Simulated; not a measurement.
# Collinear magnetic orders of MnSe in F-43m, not its usual structure

A self-consistent run ends on one state, which hangs on the start. Several orders of MnSe in F-43m, not its usual structure are therefore started and their energies compared.

Calculated with an electronic-structure code; PBEsol with U = 4 eV on Mn d; plane-wave spin-polarised DFT, collinear, default PAW files, self-consistent single point.

The database entry behind the starting cell is an old determination (1938), so it need not match the best structure at ambient conditions.

## Step 1: The structure

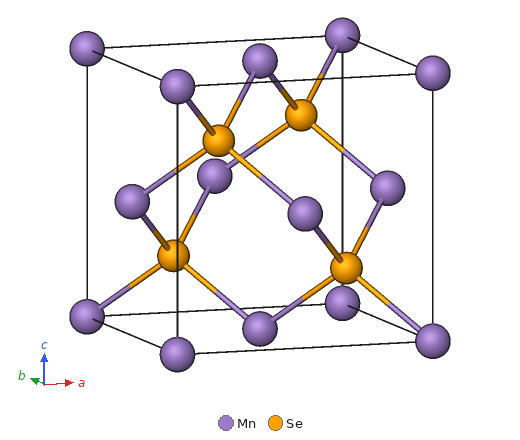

The starting structure, seen slightly off an axis (manganese light purple, selenium orange). This picture shows the conventional cell, with its axes. Bonds to atoms that aren't drawn are left out. Some periodic images of atoms are drawn too.

## Step 2: Order 1, typed as ferro +

The density is converged from the given moments; the state reached depends on that start.

All moments start parallel, the simplest order.

The input, input.yaml:

```yaml
crystal:
  lattice:
    - [0.0, 2.91, 2.91]
    - [2.91, 0.0, 2.91]
    - [2.91, 2.91, 0.0]
  atoms:
    - { symbol: Mn, position: [0.0, 0.0, 0.0], spin: 4.5 }
    - { symbol: Se, position: [0.25, 0.25, 0.25] }
magnetization:
  spin_polarized: true
kpoints:
  mp_grid: { grid: [8, 8, 8] }
hamiltonian:
  xc: pbesol
  hubbard:
    sites: [{ species: Mn, l: d, u_eff: 4.0 }]
    projectors: ortho-atomic
scf:
  occupations: { method: fermi_dirac, width: 0.05 }
checkpoint:
  write: ground.run
  compress: false
  write_wavefunctions: false
  write_every: 100000
```

Command:

```bash
dft run input.yaml --threads 4 --pin off --max-ram 8192MiB --backend cpu --events-out ev --progress --plain --runs-dir out
```

Numbers of over 12 decimals in the logs are rounded to 6 here.

What it wrote:

```text
Engine: dft, x86_64-unknown-linux-gnu
Pseudopotentials: kind: paw
Pseudopotential: Mn, paw, valence charge 15, recommended cutoff 420 eV (normal), Mn.paw
Pseudopotential: Se, paw, valence charge 16, recommended cutoff 420 eV (normal), Se.paw
Functional definition: PBEsol
  exchange = pbesol_x
  correlation = pbesol_c
Crystal: 2 atoms, lattice volume = 49.284 Å³
Basis set: ecut = 420 eV, 941 PW (Γ)
Bands: 22, of which v1, the nominal top of the filled ones, is band 16 counted from 1 (15 counted from 0)
Symmetry: 24 space group operations
Space group: F-43m (ITA 216), of the structure as read, at distance tolerance 3.7e-5 Å
Magnetic group: BNS 216.74 (UNI 1576), of the structure as read, at distance tolerance 3.7e-5 Å
k-points: 29 of 512 (time reversal used)
Non-local potential: Mn, projectors of the file, l = 0: 3, l = 1: 2, l = 2: 3, l = 3: 1
Non-local potential: Se, projectors of the file, l = 0: 2, l = 1: 2, l = 2: 3, l = 3: 1
PAW form: soft (Blöchl's): semilocal exchange-correlation on the pseudo side does not see the compensation charge
PAW frozen core: Mn, regenerated for the run's functional, and the local potential with it (the file was generated under x = pbe(κ = 0.804, μ = 0.219515), c = pbe(β = 0.066725))
PAW frozen core: Se, regenerated for the run's functional, and the local potential with it (the file was generated under x = pbe(κ = 0.804, μ = 0.219515), c = pbe(β = 0.066725))
PAW one-centre angular grid: Mn, 590 points (default); XC on 64 Gauss nodes
PAW one-centre angular grid: Se, 590 points (default); XC on 64 Gauss nodes
Initial density: superposition of atomic densities (chi_scale 0.1, normalization cell, long waves kept (reshape's long-wave potential 0.00 eV rms))
Starting moments: Σ|m| = 4.5 μB on 1 of 2 sites
Initial wavefunctions: pseudopotential atomic-orbital guess
Functional: x = pbesol(κ = 0.804, μ = 0.123457), c = pbesol(β = 0.046)
SCF iter   1: F=—  HF=-9293.897481 eV  |F-HF|=—  |Δ(HF+E_count)|=         —  Δρ=7.29e-2 (↑6.62e-2 ↓7.29e-2)  dr2=1.01e1  dr2_m=4.62e-2  M=4.623 μB ∫|m|=4.629 μB  β_m=1.00  ethr=3.10e-3  ⟨swp⟩=5.4  Hψ=5271  notcnv=0
preconditioner: auto → Kerker (q_TF=auto, 2.525 Å⁻¹)  [metal: Δε(μ)=0.037 eV  Ē_g=10.145 eV  σ=0.050 eV  W_gap=0.19  n_scr=14 (ndim 8)  ℏωp=19.1 eV  f_vac=0.034  D(μ)=3.14/eV (n_scr^D=26)]
spin=Collinear: Kerker preconditioning applied to the charge; magnetization (m = ρ↑ − ρ↓) channel mixes plain (no charge-response kernel on spin).
SCF iter   2: F=—  HF=-9292.761570 eV  |F-HF|=—  |Δ(HF+E_count)|=    1.14e0  Δρ=4.36e-2 (↑4.36e-2 ↓1.93e-2)  dr2=9.66e-1  dr2_m=3.41e-1  M=4.999 μB ∫|m|=5.004 μB  β_m=1.00  ethr=3.10e-3  ⟨swp⟩=3.0  Hψ=3202  notcnv=0  defer=33
preconditioner: auto → none  [insulator: Δε(μ)=0.369 eV  Ē_g=10.122 eV  σ=0.050 eV  W_gap=0.93  n_scr=14 (ndim 8)  ℏωp=19.1 eV  f_vac=0.033  D(μ)=0.02/eV (n_scr^D=0)  ε∞_Penn≈4.5]
SCF iter   3: F=—  HF=-9292.459628 eV  |F-HF|=—  |Δ(HF+E_count)|=   3.02e-1  Δρ=1.21e-2 (↑1.21e-2 ↓8.37e-3)  dr2=1.88e-1  dr2_m=8.60e-3  M=5.000 μB ∫|m|=5.002 μB  β_m=1.00  ethr=3.10e-3  ⟨swp⟩=2.1  Hψ=1839  notcnv=0  defer=35
SCF iter   4: F=—  HF=-9292.467804 eV  |F-HF|=—  |Δ(HF+E_count)|=   8.18e-3  Δρ=4.72e-3 (↑4.21e-3 ↓4.72e-3)  dr2=2.74e-2  dr2_m=1.42e-3  M=5.000 μB ∫|m|=5.000 μB  β_m=0.30  ethr=6.07e-4  ⟨swp⟩=2.7  Hψ=2172  notcnv=0  defer=35
Mixer restart at iter 4: flushing history
spin-set hold released at iteration 4 (site moments contracting): the magnetisation degrees of freedom join the quasi-Newton model from the next iteration; the mixer history was flushed
SCF iter   5: F=—  HF=-9292.502219 eV  |F-HF|=—  |Δ(HF+E_count)|=   3.44e-2  Δρ=2.22e-3 (↑1.11e-3 ↓2.22e-3)  dr2=1.37e-3  dr2_m=8.45e-4  M=5.000 μB ∫|m|=5.000 μB  β_m=0.51  ethr=8.83e-5  ⟨swp⟩=2.5  Hψ=2200  notcnv=0  defer=35
SCF iter   6: F=—  HF=-9292.541556 eV  |F-HF|=—  |Δ(HF+E_count)|=   3.93e-2  Δρ=2.77e-3 (↑2.77e-3 ↓2.27e-3)  dr2=9.51e-3  dr2_m=3.11e-4  M=5.000 μB ∫|m|=5.000 μB  β_m=0.47  ethr=4.42e-6  ⟨swp⟩=2.1  Hψ=2490  notcnv=0  defer=35
SCF iter   7: F=—  HF=-9292.542017 eV  |F-HF|=—  |Δ(HF+E_count)|=   4.62e-4  Δρ=3.50e-4 (↑2.88e-4 ↓3.50e-4)  dr2=1.83e-5  dr2_m=3.92e-5  M=5.000 μB ∫|m|=5.000 μB  β_m=0.73  ethr=4.42e-6  ⟨swp⟩=2.0  Hψ=2453  notcnv=0  defer=35
SCF iter   8: F=—  HF=-9292.542060 eV  |F-HF|=—  |Δ(HF+E_count)|=   4.30e-5  Δρ=7.29e-5 (↑7.29e-5 ↓5.01e-5)  dr2=4.80e-6  dr2_m=9.70e-7  M=5.000 μB ∫|m|=5.000 μB  β_m=0.69  ethr=5.90e-8  ⟨swp⟩=2.0  Hψ=2038  notcnv=0  defer=35
SCF iter   9: F=—  HF=-9292.542058 eV  |F-HF|=—  |Δ(HF+E_count)|=   2.62e-6  Δρ=3.66e-5 (↑3.66e-5 ↓3.44e-5)  dr2=1.02e-6  dr2_m=3.43e-7  M=5.000 μB ∫|m|=5.000 μB  β_m=0.61  ethr=1.55e-8  ⟨swp⟩=2.0  Hψ=1995  notcnv=0  defer=35
SCF iter  10: F=—  HF=-9292.542057 eV  |F-HF|=—  |Δ(HF+E_count)|=   3.05e-7  Δρ=1.70e-5 (↑1.70e-5 ↓1.38e-5)  dr2=1.25e-7  dr2_m=7.39e-8  M=5.000 μB ∫|m|=5.000 μB  β_m=0.78  ethr=3.30e-9  ⟨swp⟩=2.1  Hψ=1848  notcnv=0  defer=35
SCF iter  11: F=-9292.542057 eV  HF=-9292.542057 eV  |F-HF|=1.10e-8  |Δ(HF+E_count)|=   4.59e-8  Δρ=4.40e-6 (↑4.20e-6 ↓4.40e-6)  dr2=1.33e-8  dr2_m=5.34e-9  M=5.000 μB ∫|m|=5.000 μB  ethr=3.23e-10  ⟨swp⟩=3.0  Hψ=2881  notcnv=0
SCF 1 converged in 11 iterations: F = -9292.542057 eV  dr2 = 1.33e-8
  greatest PAW one-centre occupation: 1.003 electrons in one spin orbital (limit 2), on the Mn atom at site 0 (counted from 0), in its partial waves of l = 1
SCF converged after 11 iterations
Magnetization: 5.0000 μB (18.0000 up, 13.0000 down)
Absolute magnetization: 5.0000 μB (∫|ρ↑−ρ↓|, with the PAW one-centre terms)
Spin contamination: 0.0163 ħ² per cell (⟨S²⟩ above its minimum at these occupations)
Per-site moments (μB) at R_I (Å): [(4.413062, 1.039555), (0.024326, 1.039555)]
Free energy (F): -9292.542057 eV
Harris-Foulkes:  -9292.542057 eV  (|F-HF|=1.10e-8)
Internal energy: -9292.542054 eV  (E = F + TS)
E sigma→0 (E₀):  -9292.542056 eV
Entropy (-TS):   -0.000003 eV (-0.002 meV/atom)
Fermi energy:    8.408253 eV
--- Per-component energies (eV) ---
  E_band       = -747.754226
  E_kinetic    = 416.625707
  E_local      = -5130.775756  (includes V_loc(G=0)·N_el)
  E_nonlocal   = -339.910664
  E_hartree    = 2320.750907
  E_xc         = -213.364812
  E_vxc        = -239.398507  (∫ρ·V_xc dr)
  E_hubbard    = 0.573441  (on-site DFT+U / exact-exchange correction)
  E_vhub       = -9.370751  (the Hubbard potential's part of the band-sum identity)
  E_paw        = -3143.266805  (= ΣΔE_a)
  E_vpaw       = -86.417567  (= ΣTr[D̂ρ^β])
  E_aug_tail   = -0.000642  (compensation charges beyond the density's cutoff)
  E_ewald      = -3204.351529
  E_core_change = 1.178101  (= ΣΔE_core)
  E_smearing   = -0.000003  (= −TS)
  E_closure    = -0.000000  (closes the sum)
  Σ components = -9292.542057   (vs F -9292.542057, Δ=0.00e0)
Occupation matrices written to <dir>
```

Wall time 3.1 s (4 threads of Intel Xeon at 2.70GHz, shared host); peak memory 0.41 GiB.

The column dr2 measures how far the density is from self-consistency, as an energy; F and HF (Harris–Foulkes) agree once it is small.

Site moment by atom:

```csv
atom,site moment (μB)
Mn1,4.41
Se2,0.02
```

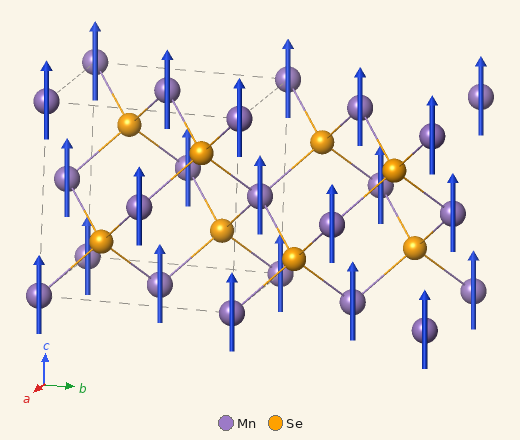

Site moment as arrows, the longest 4.41 μB. Up and down stand for the sign. Arrows give size and sign along the axis of quantisation, drawn up and down the page. Bonds to atoms that aren't drawn are left out. 1×2×1 conventional cells are drawn. Some periodic images of atoms are drawn too.

The run ends ferromagnetic, with moments up to 4.41 μB.

## Step 3: Order 2, typed as antiferro q=(0,1/2,1/2) +−

Wavevectors q are in fractions of the reciprocal vectors of the first cell as typed.

Opposed moments come next; the k mesh has the same density, so that energies compare.

The shells start from the occupation matrices of the lowest run so far, in the hope that the orders share one orbital state.

The cell is doubled to 4 atoms to hold this order.

The input, input.yaml:

```yaml
crystal:
  lattice:
    - [0.0, 2.91, 2.91]
    - [5.82, 0.0, 5.82]
    - [5.82, 2.91, 2.91]
  atoms:
    - { symbol: Mn, position: [0.0, 0.0, 0.0], spin: 4.5 }
    - { symbol: Mn, position: [0.0, 0.5, 0.0], spin: -4.5 }
    - { symbol: Se, position: [0.25, 0.0, 0.25] }
    - { symbol: Se, position: [0.25, 0.5, 0.25] }
magnetization:
  spin_polarized: true
kpoints:
  mp_grid: { grid: [8, 4, 8] }
hamiltonian:
  xc: pbesol
  hubbard:
    occupation_matrices:
      a0_more:
        matrix:
          - [0.9969, 0.0, 0.0, 0.0, 0.0]
          - [0.0, 0.9942, 0.0, 0.0, 0.0]
          - [0.0, 0.0, 0.9942, 0.0, 0.0]
          - [0.0, 0.0, 0.0, 0.9969, 0.0]
          - [0.0, 0.0, 0.0, 0.0, 0.9942]
      a0_less:
        matrix:
          - [0.025, 0.0, 0.0, 0.0, 0.0]
          - [0.0, 0.0775, 0.0, 0.0, 0.0]
          - [0.0, 0.0, 0.0775, 0.0, 0.0]
          - [0.0, 0.0, 0.0, 0.025, 0.0]
          - [0.0, 0.0, 0.0, 0.0, 0.0775]
    sites:
      - { site: 0, l: d, u_eff: 4.0, starting_ns: [{ spin: up, occupation_matrix: a0_more }, { spin: down, occupation_matrix: a0_less }] }
      - { site: 1, l: d, u_eff: 4.0, starting_ns: [{ spin: up, occupation_matrix: a0_less }, { spin: down, occupation_matrix: a0_more }] }
    projectors: ortho-atomic
scf:
  occupations: { method: fermi_dirac, width: 0.05 }
  lower_state_search: "off"
checkpoint:
  write: ground.run
  compress: false
  write_wavefunctions: false
  write_every: 100000
```

What it wrote:

```text
basis.fft_grid_basis auto: the FFT boxes are laid along the combinations [[1, 0, 0], [0, 1, -1], [-1, 0, 1]] of the cell's own vectors, 4.115, 4.115 and 5.820 Å long. The dense box has 30×30×40 points. Along the cell's own vectors, as sized, it would have 30×60×48, 2.40 times as many. basis.fft_grid_basis: typed keeps the cell's own vectors: state it where this run's energies or levels are differenced outside the engine with another run's, or held beside a run that keeps those vectors.
[...]
Crystal: 4 atoms, lattice volume = 98.569 Å³
Basis set: ecut = 420 eV, 1923 PW (Γ), FFT grids on a1, a2−a3, −a1+a3
Bands: 43, of which v1, the nominal top of the filled ones, is band 31 counted from 1 (30 counted from 0)
Symmetry: 8 space group operations
[...]
k-points: 39 of 256 (time reversal used)
[...]
Starting moments: Σ|m| = 9 μB on 2 of 4 sites
Starting magnetic order: antiferromagnet; a translation exchanges its spin sublattices: spin-degenerate at every k-point
[...]
SCF iter   1: F=—  HF=-18588.554755 eV  |F-HF|=—  |Δ(HF+E_count)|=         —  Δρ=7.61e-2 (↑7.61e-2 ↓7.61e-2)  dr2=2.40e1  dr2_m=1.81e-1  M=0.000 μB ∫|m|=8.224 μB  β_m=0.30  ethr=3.10e-3  ⟨swp⟩=5.7  Hψ=6102  notcnv=0  defer=5
[...]
spin=Collinear: Resta preconditioning applied to the charge; magnetization (m = ρ↑ − ρ↓) channel mixes plain (no charge-response kernel on spin).
SCF iter   2: F=—  HF=-18584.967687 eV  |F-HF|=—  |Δ(HF+E_count)|=    3.59e0  Δρ=2.14e-2 (↑2.14e-2 ↓2.14e-2)  dr2=7.69e-1  dr2_m=2.34e-1  M=0.000 μB ∫|m|=9.395 μB  β_m=1.00  ethr=3.10e-3  ⟨swp⟩=3.5  Hψ=3959  notcnv=0  defer=101
[...]
SCF iter  11: F=-18585.237153 eV  HF=-18585.237153 eV  |F-HF|=2.39e-8  |Δ(HF+E_count)|=   3.98e-7  Δρ=3.19e-6 (↑3.19e-6 ↓3.19e-6)  dr2=2.35e-8  dr2_m=3.34e-9  M=0.000 μB ∫|m|=9.657 μB  ethr=1.61e-10  ⟨swp⟩=2.0  Hψ=4702  notcnv=0
SCF 1 converged in 11 iterations: F = -18585.237153 eV  dr2 = 2.35e-8
[...]
SCF converged after 11 iterations
Magnetization: 0.0000 μB (31.0000 up, 31.0000 down)
Absolute magnetization: 9.6599 μB (∫|ρ↑−ρ↓|, with the PAW one-centre terms)
[...]
Per-site moments (μB) at R_I (Å): [(4.338697, 1.039555), (-4.338697, 1.039555), (-7.822800246763428e-17, 1.039555), (-5.0535041115653176e-17, 1.039555)]
Free energy (F): -18585.237153 eV
[...]
Internal energy: -18585.237153 eV  (E = F + TS)
E sigma→0 (E₀):  -18585.237153 eV
Fermi energy:    8.085807 eV
[...]
--- Specified on-site occupations, and those of the state reported ---
  electrons in the specified blocks: 10.5178 specified, 10.6022 found
  site 0 (l=d) ↓: largest change of an orbital's occupation 0.0173; electrons 0.2825 specified, 0.3313 found; spectral distance 0.0240
  site 1 (l=d) ↑: largest change of an orbital's occupation 0.0173; electrons 0.2825 specified, 0.3313 found; spectral distance 0.0240
[...]
Occupation matrices written to <dir>
```

Wall time 4.8 s (4 threads); peak memory 0.57 GiB; 17 s of CPU time.

Site moment by atom:

```csv
atom,site moment (μB)
Mn1,4.34
Mn2,-4.34
Se3,0.00
Se4,0.00
```

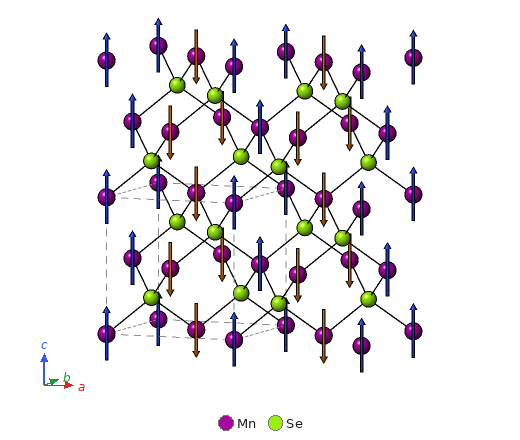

Site moment as arrows, the longest 4.34 μB. Up and down stand for the sign. Arrows give size and sign along the axis of quantisation, drawn up and down the page. The two directions have two colours. Bonds to atoms that aren't drawn are left out. 2×1×2 conventional cells are drawn. Some periodic images of atoms are drawn too.

The run ends antiferromagnetic, with moments up to 4.34 μB, 38.3 meV an atom below the first run in free energy.

(Continued in part 2 of 2.)

[Logs and program files are shortened in this print: banners, set-up blocks, solver, clock and traceback lines can be left out without a mark of their own.]

[Logs are printed without paths, hosts, clocks, repeated set-up lines and the standing remarks that a program may print on its own settings, such as how far it seeks lower states.]

[Hosts, paths, dates, database ids (printed as entryN), source tags and the programs' standing remarks are cut or masked in the printed files.]

[Where a cell is said to come from a database of computed structures, the database is the Materials Project.]
